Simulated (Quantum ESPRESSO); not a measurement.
## Mn2Sb: cost and accuracy of cutoff, mesh and threshold together

Two starts of Mn2Sb are run at each rung of cutoff, mesh and threshold together.

Calculated with Quantum ESPRESSO 7.5; PBEsol; plane waves with GBRV 1.5 PBEsol potentials, no spin-orbit coupling (settings of the first rung).

## 1. Set-up

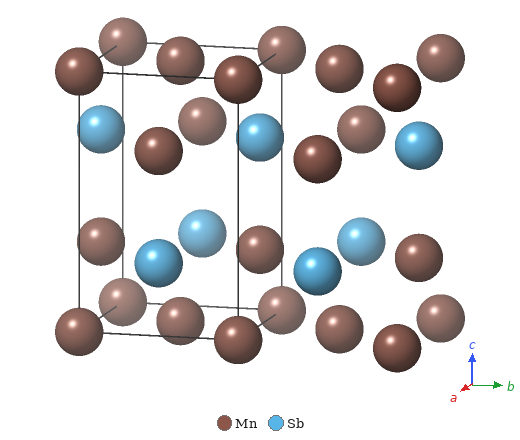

The cell as given, slightly off an axis (manganese brown, antimony blue). 1×2×1 cells are drawn. Some periodic images of atoms are drawn too.

The cell comes from the Crystallography Open Database.

## 2. Rung 1, start ferro ++++

Input file pw.in:

```
&CONTROL
  calculation = 'scf'
  prefix = 'pwscf'
  outdir = './tmp'
  pseudo_dir = './pseudo'
  disk_io = 'nowf'
/
&SYSTEM
  ibrav = 0
  celldm(1) = 8
  nat = 6
  ntyp = 2
  ecutwfc = 22
  ecutrho = 154
  nbnd = 64
  occupations = 'smearing'
  smearing = 'fd'
  degauss = 0.00734986
  nspin = 2
  starting_magnetization(1) = 0.2333
  starting_magnetization(2) = 0
/
&ELECTRONS
  conv_thr = 6d-06
  electron_maxstep = 150
  mixing_beta = 0.3
/
ATOMIC_SPECIES
Mn     54.9380 mn_pbesol_v1.5.uspp.F.UPF
Sb    121.7600 sb_pbesol_v1.4.uspp.F.UPF
CELL_PARAMETERS alat
   0.9632878920280    0.0000000000000    0.0000000000000
   0.0000000000000    0.9632878920280    0.0000000000000
   0.0000000000000    0.0000000000000    1.5488667748964
ATOMIC_POSITIONS crystal
Mn      0.0000000000    0.0000000000    0.0000000000
Mn      0.5000000000    0.5000000000    0.0000000000
Mn      0.5000000000    0.0000000000    0.2897000000
Mn      0.0000000000    0.5000000000    0.7103000000
Sb      0.5000000000    0.0000000000    0.7207000000
Sb      0.0000000000    0.5000000000    0.2793000000
K_POINTS automatic
4 4 2 0 0 0
```

Started as:

```bash
> OMP_NUM_THREADS=1 mpirun -n 4 pw.x -nk 4 -in pw.in > pw.out
```

The log of the run:

```text
Program PWSCF v.7.5 starts

     Message from routine setup:
     using ibrav=0 with symmetry is DISCOURAGED, use correct ibrav instead

     K-points division:     npool     =       4
     Subspace diagonalization in iterative solution of the eigenvalue problem:

     bravais-lattice index     =            0
     lattice parameter (alat)  =       8.0000  a.u.
     unit-cell volume          =     735.8617 (a.u.)^3
     number of atoms/cell      =            6
     number of atomic types    =            2
     number of electrons       =        90.00
     number of Kohn-Sham states=           64
     kinetic-energy cutoff     =      22.0000  Ry
     charge density cutoff     =     154.0000  Ry
     scf convergence threshold =      6.0E-06
     mixing beta               =       0.3000
     number of iterations used =            8  plain     mixing
     Exchange-correlation= SLA  PW   PSX  PSC
                           (   1   4  10   8   0   0   0)

     celldm(1)=   8.000000  celldm(2)=   0.000000  celldm(3)=   0.000000
     celldm(4)=   0.000000  celldm(5)=   0.000000  celldm(6)=   0.000000

     crystal axes: (cart. coord. in units of alat)
               a(1) = (   0.963288   0.000000   0.000000 )
               a(2) = (   0.000000   0.963288   0.000000 )
               a(3) = (   0.000000   0.000000   1.548867 )

     reciprocal axes: (cart. coord. in units 2 pi/alat)
               b(1) = (  1.038111  0.000000  0.000000 )
               b(2) = (  0.000000  1.038111  0.000000 )
               b(3) = (  0.000000  0.000000  0.645633 )

     PseudoPot. # 1 for Mn read from file:
     mn_pbesol_v1.5.uspp.F.UPF
     Pseudo is Ultrasoft + core correction, Zval = 15.0

     PseudoPot. # 2 for Sb read from file:
     sb_pbesol_v1.4.uspp.F.UPF
     Pseudo is Ultrasoft + core correction, Zval = 15.0

     atomic species   valence    mass     pseudopotential
     Mn               15.00    54.93800     Mn( 1.00)
     Sb               15.00   121.76000     Sb( 1.00)

     Starting magnetic structure
     atomic species   magnetization
     Mn              0.233
     Sb              0.000

     16 Sym. Ops., with inversion, found ( 8 have fractional translation)

   Cartesian axes

     site n.     atom                  positions (alat units)
         1        Mn     tau(   1) = (   0.0000000   0.0000000   0.0000000  )
         2        Mn     tau(   2) = (   0.4816439   0.4816439   0.0000000  )
         3        Mn     tau(   3) = (   0.4816439   0.0000000   0.4487067  )
         4        Mn     tau(   4) = (   0.0000000   0.4816439   1.1001601  )
         5        Sb     tau(   5) = (   0.4816439   0.0000000   1.1162683  )
         6        Sb     tau(   6) = (   0.0000000   0.4816439   0.4325985  )

     number of k points=    12  Fermi-Dirac smearing, width (Ry)=  0.0073
                       cart. coord. in units 2pi/alat
        k(    1) = (   0.0000000   0.0000000   0.0000000), wk =   0.0312500
        k(    2) = (   0.0000000   0.0000000  -0.3228167), wk =   0.0312500
        k(    3) = (   0.0000000   0.2595278   0.0000000), wk =   0.1250000
        k(    4) = (   0.0000000   0.2595278  -0.3228167), wk =   0.1250000
        k(    5) = (   0.0000000  -0.5190556   0.0000000), wk =   0.0625000
        [... 7 further k-points ...]

     Dense  grid:    23709 G-vectors     FFT dimensions: (  32,  32,  50)

     Smooth grid:    10353 G-vectors     FFT dimensions: (  24,  24,  40)

     Check: negative core charge=   -0.000060
     Generating pointlists ...
     new r_m :   0.2671 (alat units)  2.1364 (a.u.) for type    1
     new r_m :   0.2671 (alat units)  2.1364 (a.u.) for type    2

     Initial potential from superposition of free atoms

     starting charge      85.9997, renormalised to      90.0000
     Starting wfcs are   70 randomized atomic wfcs

     Self-consistent Calculation

     iteration #  1     ecut=    22.00 Ry     beta= 0.30
     Davidson diagonalization with overlap
     ethr =  1.00E-02,  avg # of iterations =  4.1

     total energy              =   -1205.06219593 Ry
     estimated scf accuracy    <      19.04800601 Ry

     total magnetization       =     8.15 Bohr mag/cell
     absolute magnetization    =     8.32 Bohr mag/cell

     iteration #  2     ecut=    22.00 Ry     beta= 0.30
     Davidson diagonalization with overlap
     ethr =  1.00E-02,  avg # of iterations =  2.7

     total energy              =   -1205.31068940 Ry
     estimated scf accuracy    <      34.98045252 Ry

     total magnetization       =     8.80 Bohr mag/cell
     absolute magnetization    =     8.89 Bohr mag/cell

     [... further iterations left out ...]

     iteration # 13     ecut=    22.00 Ry     beta= 0.30
     Davidson diagonalization with overlap
     ethr =  1.54E-08,  avg # of iterations =  2.1

     negative rho (up, down):  0.000E+00 1.557E-04

     total energy              =   -1209.78112075 Ry
     estimated scf accuracy    <       0.00000712 Ry

     total magnetization       =    13.74 Bohr mag/cell
     absolute magnetization    =    14.32 Bohr mag/cell

     iteration # 14     ecut=    22.00 Ry     beta= 0.30
     Davidson diagonalization with overlap
     ethr =  7.91E-09,  avg # of iterations =  2.3

     negative rho (up, down):  0.000E+00 1.323E-04

     Magnetic moment per site  (integrated on atomic sphere of radius R)
     atom   1 (R=0.267)  charge= 13.7391  magn=  3.0848
     atom   2 (R=0.267)  charge= 13.7391  magn=  3.0848
     atom   3 (R=0.267)  charge= 13.5796  magn=  3.6799
     atom   4 (R=0.267)  charge= 13.5796  magn=  3.6799
     atom   5 (R=0.267)  charge= 12.3911  magn= -0.0802
     atom   6 (R=0.267)  charge= 12.3911  magn= -0.0802

     End of self-consistent calculation

     [... lines left out ...]
     the Fermi energy is    13.5992 ev

!    total energy              =   -1209.78115389 Ry
     estimated scf accuracy    <       0.00000327 Ry
     smearing contrib. (-TS)   =      -0.01361148 Ry
     internal energy E=F+TS    =   -1209.76754241 Ry

     The total energy is F=E-TS. E is the sum of the following terms:
     one-electron contribution =    -615.15108125 Ry
     hartree contribution      =     350.87845552 Ry
     xc contribution           =    -191.66411307 Ry
     ewald contribution        =    -753.83080361 Ry

     total magnetization       =    13.78 Bohr mag/cell
     absolute magnetization    =    14.36 Bohr mag/cell

     convergence has been achieved in  14 iterations

=------------------------------------------------------------------------------=
   JOB DONE.
=------------------------------------------------------------------------------=
```

Wall time 16 s (4 MPI ranks of Arm Neoverse V1, shared host); peak memory 0.34 GiB.

Spin moment in the atom's sphere by atom:

| atom | spin moment in the atom's sphere (μB) |
| --- | --- |
| Mn1 | 3.08 |
| Mn2 | 3.08 |
| Mn3 | 3.68 |
| Mn4 | 3.68 |
| Sb5 | -0.08 |
| Sb6 | -0.08 |

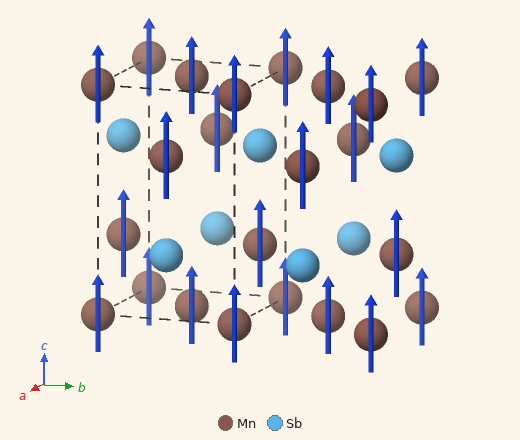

Spin moment in the atom's sphere as arrows, the longest 3.68 μB. Up and down stand for the sign. Arrows give size and sign along the axis of quantisation, drawn up and down the page. 1×2×1 cells are drawn. Some periodic images of atoms are drawn too.

Read from the output:

```yaml
magnetization: 13.78 μB
final_state: ferromagnetic
```

## 3. Rung 1, start antiferro ++--

Input file pw.in:

```
&CONTROL
  calculation = 'scf'
  prefix = 'pwscf'
  outdir = './tmp'
  pseudo_dir = './pseudo'
  disk_io = 'nowf'
/
&SYSTEM
  ibrav = 0
  celldm(1) = 8
  nat = 6
  ntyp = 3
  ecutwfc = 22
  ecutrho = 154
  nbnd = 57
  occupations = 'smearing'
  smearing = 'fd'
  degauss = 0.00734986
  nspin = 2
  starting_magnetization(1) = 0.2333
  starting_magnetization(2) = -0.2333
  starting_magnetization(3) = 0
/
&ELECTRONS
  conv_thr = 6d-06
  electron_maxstep = 150
  mixing_beta = 0.3
/
ATOMIC_SPECIES
Mn1    54.9380 mn_pbesol_v1.5.uspp.F.UPF
Mn2    54.9380 mn_pbesol_v1.5.uspp.F.UPF
Sb    121.7600 sb_pbesol_v1.4.uspp.F.UPF
CELL_PARAMETERS alat
   0.9632878920280    0.0000000000000    0.0000000000000
   0.0000000000000    0.9632878920280    0.0000000000000
   0.0000000000000    0.0000000000000    1.5488667748964
ATOMIC_POSITIONS crystal
Mn1     0.0000000000    0.0000000000    0.0000000000
Mn1     0.5000000000    0.5000000000    0.0000000000
Mn2     0.5000000000    0.0000000000    0.2897000000
Mn2     0.0000000000    0.5000000000    0.7103000000
Sb      0.5000000000    0.0000000000    0.7207000000
Sb      0.0000000000    0.5000000000    0.2793000000
K_POINTS automatic
4 4 2 0 0 0
```

The log of the run:

```text
     [... lines left out ...]
Program PWSCF v.7.5 starts
     [... lines left out ...]
     number of atoms/cell      =            6
     [... lines left out ...]
     number of electrons       =        90.00
     number of Kohn-Sham states=           57
     kinetic-energy cutoff     =      22.0000  Ry
     charge density cutoff     =     154.0000  Ry
     scf convergence threshold =      6.0E-06
     [... lines left out ...]
     16 Sym. Ops., with inversion, found ( 8 have fractional translation)
     [... lines left out ...]
     number of k points=    12  Fermi-Dirac smearing, width (Ry)=  0.0073
     [... lines left out ...]
     iteration # 15     ecut=    22.00 Ry     beta= 0.30
     [... lines left out ...]
     Magnetic moment per site  (integrated on atomic sphere of radius R)
     atom   1 (R=0.267)  charge= 13.7366  magn=  3.0355
     atom   2 (R=0.267)  charge= 13.7366  magn=  3.0355
     atom   3 (R=0.272)  charge= 13.6367  magn= -3.7978
     atom   4 (R=0.272)  charge= 13.6367  magn= -3.7978
     atom   5 (R=0.267)  charge= 12.4072  magn= -0.0267
     atom   6 (R=0.267)  charge= 12.4072  magn= -0.0267
     [... lines left out ...]
     the Fermi energy is    13.6521 ev
!    total energy              =   -1209.79955874 Ry
     estimated scf accuracy    <       0.00000467 Ry
     smearing contrib. (-TS)   =      -0.01112091 Ry
     [... lines left out ...]
     total magnetization       =    -1.77 Bohr mag/cell
     absolute magnetization    =    14.50 Bohr mag/cell
     convergence has been achieved in  15 iterations
```

Wall time 16 s (4 MPI ranks); peak memory 0.34 GiB; 66 s of CPU time.

Spin moment in the atom's sphere by atom:

| atom | spin moment in the atom's sphere (μB) |
| --- | --- |
| Mn1 | 3.04 |
| Mn2 | 3.04 |
| Mn3 | -3.80 |
| Mn4 | -3.80 |
| Sb5 | -0.03 |
| Sb6 | -0.03 |

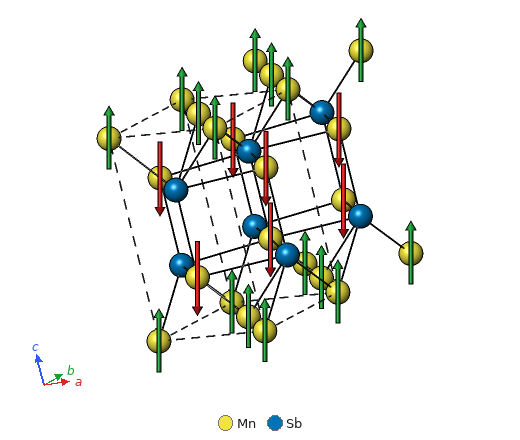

Spin moment in the atom's sphere as arrows, the longest 3.80 μB. Up and down stand for the sign. Arrows give size and sign along the axis of quantisation, drawn up and down the page. The two directions have two colours. 1×2×1 cells are drawn. Some periodic images of atoms are drawn too.

Read from the output:

```
magnetization : -1.771 μB
final state   : ferrimagnetic
```

## 4. Rung 2, start ferro ++++

Input file pw.in:

```
&CONTROL
  calculation = 'scf'
  prefix = 'pwscf'
  outdir = './tmp'
  pseudo_dir = './pseudo'
  disk_io = 'nowf'
/
&SYSTEM
  ibrav = 0
  celldm(1) = 8
  nat = 6
  ntyp = 2
  ecutwfc = 30
  ecutrho = 210
  nbnd = 64
  occupations = 'smearing'
  smearing = 'fd'
  degauss = 0.00734986
  nspin = 2
  starting_magnetization(1) = 0.2333
  starting_magnetization(2) = 0
/
&ELECTRONS
  conv_thr = 6d-07
  electron_maxstep = 150
  mixing_beta = 0.3
/
ATOMIC_SPECIES
Mn     54.9380 mn_pbesol_v1.5.uspp.F.UPF
Sb    121.7600 sb_pbesol_v1.4.uspp.F.UPF
CELL_PARAMETERS alat
   0.9632878920280    0.0000000000000    0.0000000000000
   0.0000000000000    0.9632878920280    0.0000000000000
   0.0000000000000    0.0000000000000    1.5488667748964
ATOMIC_POSITIONS crystal
Mn      0.0000000000    0.0000000000    0.0000000000
Mn      0.5000000000    0.5000000000    0.0000000000
Mn      0.5000000000    0.0000000000    0.2897000000
Mn      0.0000000000    0.5000000000    0.7103000000
Sb      0.5000000000    0.0000000000    0.7207000000
Sb      0.0000000000    0.5000000000    0.2793000000
K_POINTS automatic
4 4 4 0 0 0
```

The log of the run:

```text
     [... lines left out ...]
Program PWSCF v.7.5 starts
     [... lines left out ...]
     number of atoms/cell      =            6
     [... lines left out ...]
     number of electrons       =        90.00
     number of Kohn-Sham states=           64
     kinetic-energy cutoff     =      30.0000  Ry
     charge density cutoff     =     210.0000  Ry
     scf convergence threshold =      6.0E-07
     [... lines left out ...]
     16 Sym. Ops., with inversion, found ( 8 have fractional translation)
     [... lines left out ...]
     number of k points=    18  Fermi-Dirac smearing, width (Ry)=  0.0073
     [... lines left out ...]
     iteration # 16     ecut=    30.00 Ry     beta= 0.30
     [... lines left out ...]
     Magnetic moment per site  (integrated on atomic sphere of radius R)
     atom   1 (R=0.267)  charge= 13.7431  magn=  2.7978
     atom   2 (R=0.267)  charge= 13.7431  magn=  2.7978
     atom   3 (R=0.267)  charge= 13.5845  magn=  3.6371
     atom   4 (R=0.267)  charge= 13.5845  magn=  3.6371
     atom   5 (R=0.267)  charge= 12.3692  magn= -0.0858
     atom   6 (R=0.267)  charge= 12.3692  magn= -0.0858
     [... lines left out ...]
     the Fermi energy is    13.6068 ev
!    total energy              =   -1213.27653669 Ry
     estimated scf accuracy    <       0.00000010 Ry
     smearing contrib. (-TS)   =      -0.01534423 Ry
     [... lines left out ...]
     total magnetization       =    13.04 Bohr mag/cell
     absolute magnetization    =    13.68 Bohr mag/cell
     convergence has been achieved in  16 iterations
```

Run time: 40 s. Hardware: 4 MPI ranks; peak memory 0.48 GiB; 2.7 min of CPU time.

Read from the output:

```yaml
magnetization: 13.04 μB
final_state: ferromagnetic
largest_moment: 3.637 μB
```

## 5. Rung 2, start antiferro ++--

Input file pw.in:

```
&CONTROL
  calculation = 'scf'
  prefix = 'pwscf'
  outdir = './tmp'
  pseudo_dir = './pseudo'
  disk_io = 'nowf'
/
&SYSTEM
  ibrav = 0
  celldm(1) = 8
  nat = 6
  ntyp = 3
  ecutwfc = 30
  ecutrho = 210
  nbnd = 57
  occupations = 'smearing'
  smearing = 'fd'
  degauss = 0.00734986
  nspin = 2
  starting_magnetization(1) = 0.2333
  starting_magnetization(2) = -0.2333
  starting_magnetization(3) = 0
/
&ELECTRONS
  conv_thr = 6d-07
  electron_maxstep = 150
  mixing_beta = 0.3
/
ATOMIC_SPECIES
Mn1    54.9380 mn_pbesol_v1.5.uspp.F.UPF
Mn2    54.9380 mn_pbesol_v1.5.uspp.F.UPF
Sb    121.7600 sb_pbesol_v1.4.uspp.F.UPF
CELL_PARAMETERS alat
   0.9632878920280    0.0000000000000    0.0000000000000
   0.0000000000000    0.9632878920280    0.0000000000000
   0.0000000000000    0.0000000000000    1.5488667748964
ATOMIC_POSITIONS crystal
Mn1     0.0000000000    0.0000000000    0.0000000000
Mn1     0.5000000000    0.5000000000    0.0000000000
Mn2     0.5000000000    0.0000000000    0.2897000000
Mn2     0.0000000000    0.5000000000    0.7103000000
Sb      0.5000000000    0.0000000000    0.7207000000
Sb      0.0000000000    0.5000000000    0.2793000000
K_POINTS automatic
4 4 4 0 0 0
```

The log of the run:

```text
     [... lines left out ...]
Program PWSCF v.7.5 starts
     [... lines left out ...]
     number of atoms/cell      =            6
     [... lines left out ...]
     number of electrons       =        90.00
     number of Kohn-Sham states=           57
     kinetic-energy cutoff     =      30.0000  Ry
     charge density cutoff     =     210.0000  Ry
     scf convergence threshold =      6.0E-07
     [... lines left out ...]
     16 Sym. Ops., with inversion, found ( 8 have fractional translation)
     [... lines left out ...]
     number of k points=    18  Fermi-Dirac smearing, width (Ry)=  0.0073
     [... lines left out ...]
     iteration # 18     ecut=    30.00 Ry     beta= 0.30
     [... lines left out ...]
     Magnetic moment per site  (integrated on atomic sphere of radius R)
     atom   1 (R=0.267)  charge= 13.7386  magn=  2.7913
     atom   2 (R=0.267)  charge= 13.7386  magn=  2.7913
     atom   3 (R=0.272)  charge= 13.6397  magn= -3.7349
     atom   4 (R=0.272)  charge= 13.6397  magn= -3.7349
     atom   5 (R=0.267)  charge= 12.3882  magn= -0.0180
     atom   6 (R=0.267)  charge= 12.3882  magn= -0.0180
     [... lines left out ...]
     the Fermi energy is    13.6455 ev
!    total energy              =   -1213.30884056 Ry
     estimated scf accuracy    <       0.00000034 Ry
     smearing contrib. (-TS)   =      -0.01062491 Ry
     [... lines left out ...]
     total magnetization       =    -2.11 Bohr mag/cell
     absolute magnetization    =    13.84 Bohr mag/cell
     convergence has been achieved in  18 iterations
```

It took 42 s on 4 MPI ranks; peak memory 0.48 GiB; 2.8 min of CPU time.

Numbers from this step:

```yaml
magnetization: -2.106 μB
final_state: ferrimagnetic
largest_moment: 3.735 μB
```

## 6. Rung 3, start ferro ++++

Input file pw.in:

```
&CONTROL
  calculation = 'scf'
  prefix = 'pwscf'
  outdir = './tmp'
  pseudo_dir = './pseudo'
  disk_io = 'nowf'
/
&SYSTEM
  ibrav = 0
  celldm(1) = 8
  nat = 6
  ntyp = 2
  ecutwfc = 40
  ecutrho = 280
  nbnd = 64
  occupations = 'smearing'
  smearing = 'fd'
  degauss = 0.00734986
  nspin = 2
  starting_magnetization(1) = 0.2333
  starting_magnetization(2) = 0
/
&ELECTRONS
  conv_thr = 1.2d-08
  electron_maxstep = 150
  mixing_beta = 0.3
/
ATOMIC_SPECIES
Mn     54.9380 mn_pbesol_v1.5.uspp.F.UPF
Sb    121.7600 sb_pbesol_v1.4.uspp.F.UPF
CELL_PARAMETERS alat
   0.9632878920280    0.0000000000000    0.0000000000000
   0.0000000000000    0.9632878920280    0.0000000000000
   0.0000000000000    0.0000000000000    1.5488667748964
ATOMIC_POSITIONS crystal
Mn      0.0000000000    0.0000000000    0.0000000000
Mn      0.5000000000    0.5000000000    0.0000000000
Mn      0.5000000000    0.0000000000    0.2897000000
Mn      0.0000000000    0.5000000000    0.7103000000
Sb      0.5000000000    0.0000000000    0.7207000000
Sb      0.0000000000    0.5000000000    0.2793000000
K_POINTS automatic
8 8 4 0 0 0
```

The log of the run:

```text
     [... lines left out ...]
Program PWSCF v.7.5 starts
     [... lines left out ...]
     number of atoms/cell      =            6
     [... lines left out ...]
     number of electrons       =        90.00
     number of Kohn-Sham states=           64
     kinetic-energy cutoff     =      40.0000  Ry
     charge density cutoff     =     280.0000  Ry
     scf convergence threshold =      1.2E-08
     [... lines left out ...]
     16 Sym. Ops., with inversion, found ( 8 have fractional translation)
     [... lines left out ...]
     number of k points=    45  Fermi-Dirac smearing, width (Ry)=  0.0073
     [... lines left out ...]
     iteration # 18     ecut=    40.00 Ry     beta= 0.30
     [... lines left out ...]
     Magnetic moment per site  (integrated on atomic sphere of radius R)
     atom   1 (R=0.267)  charge= 13.7422  magn=  2.7812
     atom   2 (R=0.267)  charge= 13.7422  magn=  2.7812
     atom   3 (R=0.267)  charge= 13.5845  magn=  3.6062
     atom   4 (R=0.267)  charge= 13.5845  magn=  3.6062
     atom   5 (R=0.267)  charge= 12.3681  magn= -0.0912
     atom   6 (R=0.267)  charge= 12.3681  magn= -0.0912
     [... lines left out ...]
     the Fermi energy is    13.6121 ev
!    total energy              =   -1213.42570911 Ry
     estimated scf accuracy    <          5.5E-09 Ry
     smearing contrib. (-TS)   =      -0.01448935 Ry
     [... lines left out ...]
     total magnetization       =    12.91 Bohr mag/cell
     absolute magnetization    =    13.58 Bohr mag/cell
     convergence has been achieved in  18 iterations
```

Run time: 2.4 min. Hardware: 4 MPI ranks; peak memory 0.81 GiB; 9.6 min of CPU time.

Numbers from this step:

```
magnetization  : 12.91 μB
final state    : ferromagnetic
largest moment : 3.606 μB
```

(Part 1 of 2 ends here.)

[Logs and program files are shortened in this print: banners, set-up blocks, solver, clock and traceback lines can be left out without a mark of their own.]

[Logs are printed without paths, hosts, clocks, repeated set-up lines and the standing remarks that a program may print on its own settings, such as how far it seeks lower states.]

[Hosts, paths, dates, database ids (printed as entryN), source tags and the programs' standing remarks are cut or masked in the printed files.]

[Where a cell is said to come from a database of computed structures, the database is the Materials Project.]
